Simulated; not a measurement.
**TbCd: density, localisation and related maps**

Input file:

```
crystal:
  lattice:
    - [3.7587291975, 0.0, 0.0]
    - [0.0, 3.7587291975, 0.0]
    - [0.0, 0.0, 3.7587291975]
  atoms:
    - { symbol: Tb, position: [0.0, 0.0, 0.0], spin: 6.0 }
    - { symbol: Cd, position: [0.5, 0.5, 0.5] }
hamiltonian:
  xc: pbe
  pseudopotentials: { kind: paw }
magnetization:
  spin_polarized: true
kpoints:
  mp_grid: { grid: [7, 7, 7] }
scf:
  occupations: { method: fermi_dirac, width: 0.05 }
output:
  forces: true
  stress: true
  eigenvalues: true
  write_density: true
  write_potential: true
  elf: true
  volumetric_format: npy
```

Run with:

```sh
dft run input.yaml --threads 2 --pin off --max-ram 5120MiB --backend cpu --events-out ev --progress --plain --runs-dir out
```

Below, planes, directions and counts refer to the conventional cell (a = 3.76 Å, b = 3.76 Å, c = 3.76 Å, α = 90.00°, β = 90.00°, γ = 90.00°).

Space group Pm-3m; the SCF solution may not be the lowest one; no Hubbard U on the f states and no spin–orbit coupling; the program warned that a lower state may break the symmetry and an open shell was started evenly filled; spin-polarised.

All numbers below come from Kohn-Sham DFT of a periodic cell, PBE, built-in PAW.

The density is the valence pseudo-density of a PAW calculation; it isn't the true density close to the nuclei.

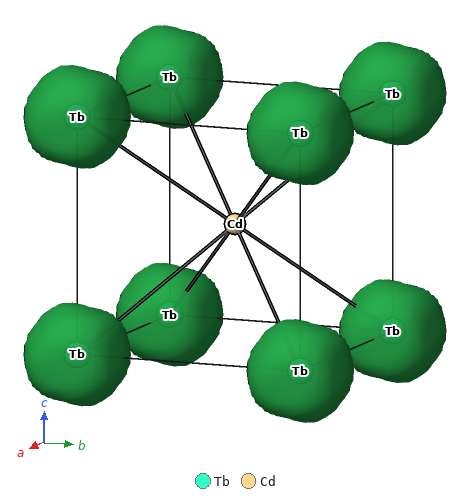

Figure 1. Isosurface of the magnetisation density (up minus down) at +0.3 e/Å³ (green), seen slightly off an axis. Sticks mark near contacts.

**Which atoms carry the moments, and with what signs?**

The spin density sits on Tb: +5.8 μB in one cell of 2 atoms: parallel moments, as they must be, since the calculation's own cell holds one magnetic site. The cell of the calculation (2 atoms) carries 6.0 μB of net spin moment.

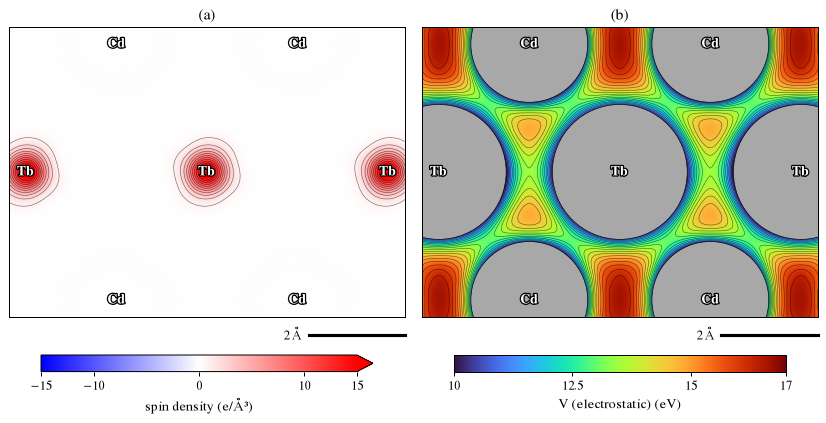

Figure 2. (a) spin density (up minus down); (b) electrostatic potential (local pseudopotential plus Hartree) felt by an electron on the (101̄) plane of the conventional cell. Grey discs cover the atomic cores in the potential map.

**Interpret the plot.**

Atoms in the plane: Tb and Cd.

Outside the cores the potential energy rises away from the atoms and is highest about 1.9 Å from the nearest atoms; its zero is arbitrary.

The PBE single point behind this (2 atoms in its input) took 78 s (wall time) on 2 threads of Arm Neoverse V1, with a peak memory of 0.56 GiB. The host was shared, and the program was a development build.
